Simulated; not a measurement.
**Single-point calculation, with input and output: BaO**

System: BaO (P6₃/mmc, 8 atoms in the cell).
Method: DFT LDA, scalar-relativistic, plane waves, PAW, no spin polarisation.

The structure derives from a Materials Project entry. It belongs to a series of runs on one base structure; here: the relaxed cell repeated 2 times. Figures and captions count atoms from 1; the log counts them from 0 in places.

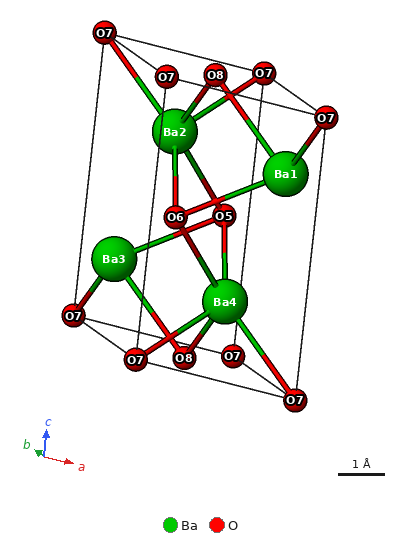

Fig. 1: The structure as given in the input (ball-and-stick view of the cell of the calculation, seen slightly off an axis; atoms are numbered from 1 in the order of the input). Near neighbours in the crystal (not all of them lie inside the picture): Ba has 6 O at 2.68 Å; O has 6 Ba at 2.68 Å.

### Input file
```yaml
crystal:
  lattice:
    - [-3.7034802585, 0.0, 0.0]
    - [1.0e-10, 6.4146159726, 0.0]
    - [1.8517401292, -3.2073079863, -6.4721980979]
  atoms:
    - { symbol: Ba, position: [0.875, 0.2083333333, 0.75] }
    - { symbol: Ba, position: [0.375, 0.7083333333, 0.75] }
    - { symbol: Ba, position: [0.125, 0.7916666667, 0.25] }
    - { symbol: Ba, position: [0.625, 0.2916666667, 0.25] }
    - { symbol: O, position: [0.75, 0.75, 0.5] }
    - { symbol: O, position: [0.25, 0.25, 0.5] }
    - { symbol: O, position: [0.0, 0.0, 0.0] }
    - { symbol: O, position: [0.5, 0.5, 0.0] }
basis:
  ecutwfc: 420
kpoints:
  mp_grid: { grid: [6, 6, 6] }
hamiltonian:
  xc: lda
scf:
  occupations: { method: gaussian, width: 0.05 }
output:
  forces: true
  stress: true
  eigenvalues: true
```

Command:
```bash
dft run input.yaml --threads 1 --pin off --max-ram 2560MiB --backend cpu --events-out ev --progress --plain --runs-dir out
```

### Output
```
Engine: dft, aarch64-unknown-linux-gnu
Pseudopotentials: kind: paw
Pseudopotential: Ba, paw, valence charge 10, recommended cutoff 420 eV (normal), Ba.paw
Pseudopotential: O, paw, valence charge 6, recommended cutoff 420 eV (normal), O.paw
Functional definition: SPW92
  exchange = slater_x
  correlation = pw_c
Crystal: 8 atoms, lattice volume = 153.756 Å³
Basis set: ecut = 420 eV, 3021 PW (Γ)
Bands: 40, of which v1, the nominal top of the filled ones, is band 32 counted from 1 (31 counted from 0)
Symmetry: 16 space group operations
Space group: P63/mmc (ITA 194), of the structure as read, at distance tolerance 5.4e-5 Å
k-points: 46 of 216
Non-local potential: Ba, projectors of the file, l = 0: 3, l = 1: 2, l = 2: 2, l = 3: 2
Non-local potential: O, projectors of the file, l = 0: 2, l = 1: 2, l = 2: 1
PAW form: soft (Blöchl's): semilocal exchange-correlation on the pseudo side does not see the compensation charge
PAW frozen core: Ba, regenerated for the run's functional, and the local potential with it (the file was generated under x = pbe(κ = 0.804, μ = 0.2195149727645171), c = pbe(β = 0.06672455060314922))
PAW frozen core: O, regenerated for the run's functional, and the local potential with it (the file was generated under x = pbe(κ = 0.804, μ = 0.2195149727645171), c = pbe(β = 0.06672455060314922))
PAW one-centre angular grid: Ba, 194 points (default); XC on 64 Gauss nodes
PAW one-centre angular grid: O, 110 points (default); XC on 64 Gauss nodes
Initial density: superposition of atomic densities (neutral atoms: chi_scale 0, normalization atom), corrected by the library's trained network
Initial wavefunctions: pseudopotential atomic-orbital guess
Functional: x = slater, c = lda
SCF iter   1: F=—  HF=-25350.532629 eV  |F-HF|=—  |Δ(HF+E_count)|=         —  Δρ=1.28e-2  dr2=2.54e-1  ethr=1.77e-3  ⟨swp⟩=11.0  Hψ=10590  notcnv=0  defer=9
preconditioner: auto → Resta (q_TF=auto, 2.357 Å⁻¹)  ε∞=4.5  [insulator: Δε(μ)=2.174 eV  Ē_g=11.908 eV  σ=0.050 eV  W_gap=1.00  n_scr=38 (ndim 8)  ℏωp=22.4 eV  f_vac=0.000  D(μ)=0.00/eV (n_scr^D=0)  ε∞_Penn≈4.5]
SCF iter   2: F=—  HF=-25350.488838 eV  |F-HF|=—  |Δ(HF+E_count)|=   4.38e-2  Δρ=6.55e-3  dr2=3.88e-2  ethr=3.97e-4  ⟨swp⟩=2.9  Hψ=3907  notcnv=0  defer=111
SCF iter   3: F=—  HF=-25350.479994 eV  |F-HF|=—  |Δ(HF+E_count)|=   8.84e-3  Δρ=1.94e-3  dr2=3.22e-3  ethr=6.06e-5  ⟨swp⟩=2.0  Hψ=3104  notcnv=0  defer=66
automatic band count: iteration 3 solves 39 bands in place of 40: the levels show a gap, and the empty bands left out lie too high to hold charge; the band table lists the bands solved (type scf.n_extra_bands for more)
SCF iter   4: F=—  HF=-25350.479128 eV  |F-HF|=—  |Δ(HF+E_count)|=   8.65e-4  Δρ=2.16e-4  dr2=8.70e-5  ethr=5.04e-6  ⟨swp⟩=1.6  Hψ=2425  notcnv=0  defer=66
SCF iter   5: F=—  HF=-25350.479122 eV  |F-HF|=—  |Δ(HF+E_count)|=   6.05e-6  Δρ=4.33e-5  dr2=2.95e-6  ethr=1.36e-7  ⟨swp⟩=2.5  Hψ=3182  notcnv=0  defer=66
SCF iter   6: F=-25350.479123 eV  HF=-25350.479123 eV  |F-HF|=2.18e-8  |Δ(HF+E_count)|=   8.05e-7  Δρ=6.46e-6  dr2=5.34e-8  ethr=1.56e-10  ⟨swp⟩=8.8  Hψ=9133  notcnv=0
SCF 1 converged in 6 iterations: F = -25350.479123 eV  dr2 = 5.34e-8
  greatest PAW one-centre occupation: 0.956 electrons in one spin orbital (limit 2), on the Ba atom at site 3 (counted from 0), in its partial waves of l = 0
```

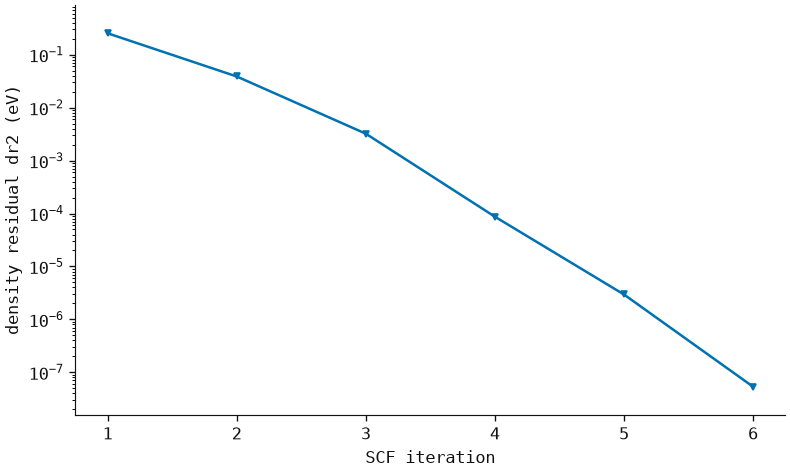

Fig. 2: Convergence of the self-consistent field: density residual dr2 against the SCF iteration. The residual falls at every step.

```
SCF converged after 6 iterations
Free energy (F): -25350.479123 eV
Harris-Foulkes:  -25350.479123 eV  (|F-HF|=2.18e-8)
Internal energy: -25350.479123 eV  (E = F + TS)
E sigma→0 (E₀):  -25350.479123 eV
Fermi energy:    10.660276 eV
--- Per-component energies (eV) ---
  E_band       = 2.792324
  E_kinetic    = 1383.323796
  E_local      = -2092.713772  (includes V_loc(G=0)·N_el)
  E_nonlocal   = 441.408174
  E_hartree    = 750.354461
  E_xc         = -967.820290
  E_vxc        = -929.733655  (∫ρ·V_xc dr)
  E_paw        = -20818.285625  (= ΣΔE_a)
  E_vpaw       = -300.215193  (= ΣTr[D̂ρ^β])
  E_aug_tail   = 0.009763  (compensation charges beyond the density's cutoff)
  E_ewald      = -4048.273380
  E_core_change = 1.517748  (= ΣΔE_core)
  E_smearing   = -0.000000  (= −TS)
  E_closure    = -0.000000  (closes the sum)
  Σ components = -25350.479123   (vs F -25350.479123, Δ=0.00e0)
--- Forces (eV/Å), atoms counted from 1 ---
  atom   1  Ba     0.00000000     0.00003009    -0.00000000
  atom   2  Ba     0.00000000     0.00003009    -0.00000000
  atom   3  Ba    -0.00000000    -0.00003009     0.00000000
  atom   4  Ba    -0.00000000    -0.00003009     0.00000000
  atom   5  O      0.00000000     0.00000000     0.00000000
  atom   6  O      0.00000000     0.00000000     0.00000000
  atom   7  O      0.00000000    -0.00000000    -0.00000000
  atom   8  O      0.00000000    -0.00000000    -0.00000000
  max |Σ_I F_I| component: 2.17e-19 eV/Å
--- Stress (GPa, compression-positive) ---
       -0.016213       0.000000       0.000000
        0.000000      -0.016177       0.000000
        0.000000       0.000000      -0.011686
  P = ⅓ Tr σ = -0.0147 GPa (-0.147 kbar)
--- Band table (eV; the first three rows and the last of 46) ---
  k-point 0: bands = ["-16.2404", "-15.9160", "-15.7722", "-15.7722", "-6.4433", "-6.0775", "-6.0775", "-5.4016", "-1.6215", "-1.6215", "-0.9912", "-0.9912", "-0.8974", "-0.8974", "-0.5538", "-0.4617", "-0.4617", "-0.3732", "-0.3732", "-0.3554", "7.1302", "8.2113", "8.2113", "8.3352", "8.3352", "8.3454", "8.3454", "8.3795", "8.3795", "8.5138", "8.5138", "9.4037", "12.8540", "13.2414", "13.2618", "13.2618", "13.6115", "14.8184", "14.8184"]
  k-point 1: bands = ["-16.2199", "-15.9392", "-15.7919", "-15.7526", "-6.3742", "-6.2247", "-5.9017", "-5.4720", "-1.9287", "-1.4585", "-1.0911", "-1.0233", "-0.7693", "-0.7646", "-0.5473", "-0.4556", "-0.4556", "-0.3789", "-0.3789", "-0.3747", "7.2458", "7.7388", "8.1417", "8.1614", "8.3388", "8.3388", "8.3682", "8.3682", "8.4867", "8.8600", "8.8639", "9.1791", "12.5987", "13.0787", "13.2940", "13.7571", "13.8851", "14.7893", "14.9405"]
  k-point 2: bands = ["-16.1633", "-16.0013", "-15.8063", "-15.7382", "-6.3185", "-6.1849", "-5.7481", "-5.6640", "-2.1947", "-1.5263", "-1.1115", "-0.9903", "-0.6623", "-0.5830", "-0.5237", "-0.4390", "-0.4390", "-0.4233", "-0.3947", "-0.3947", "7.3397", "7.5771", "7.9017", "8.1514", "8.3274", "8.3274", "8.3445", "8.3445", "8.6589", "8.7351", "9.1192", "9.2894", "12.0609", "13.4246", "13.4636", "14.2689", "14.2822", "14.6656", "15.2803"]
  k-point 45: bands = ["-15.8063", "-15.7919", "-15.7526", "-15.7382", "-6.3185", "-6.2247", "-5.9017", "-5.7481", "-2.1947", "-1.9287", "-1.5263", "-1.4585", "-1.1115", "-1.0911", "-1.0233", "-0.9903", "-0.7693", "-0.7646", "-0.6623", "-0.5830", "7.3397", "7.7388", "7.9017", "8.1417", "8.1514", "8.1614", "8.4867", "8.7351", "8.8600", "8.8639", "9.1191", "9.2894", "12.0609", "12.5987", "13.8851", "14.2822", "14.6656", "14.7893", "15.7005"]
```

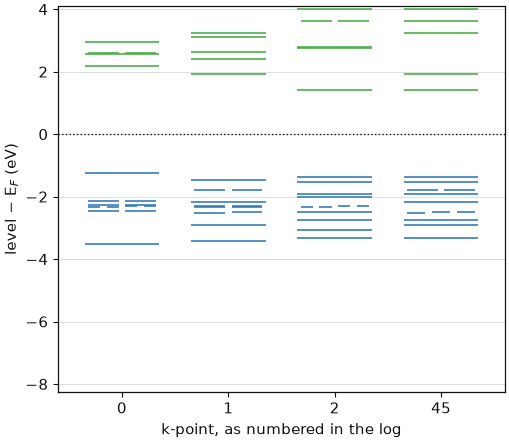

Fig. 3: Kohn–Sham levels near the Fermi level (dotted) at the few k-points that the log prints; levels within 0.02 eV of each other stand side by side. Among these points the highest filled and lowest empty levels are 2.66 eV apart; the gap on the full mesh, 2.37 eV, has an edge at a point that isn't printed.

### Summary

```csv
quantity,value
outcome,converged
space group (tolerance 0.01 Å),P6₃/mmc (194)
electrons treated,64
free energy,−25350.4791 eV
Fermi energy,10.660 eV
gap on the k-point mesh,2.37 eV
pressure,−0.01 GPa
largest force (length of the vector),under 0.001 eV/Å
hardware,"1 thread of Arm Neoverse V1, 24 GiB of memory available, shared host"
wall time,18 s
peak memory,0.48 GiB
```
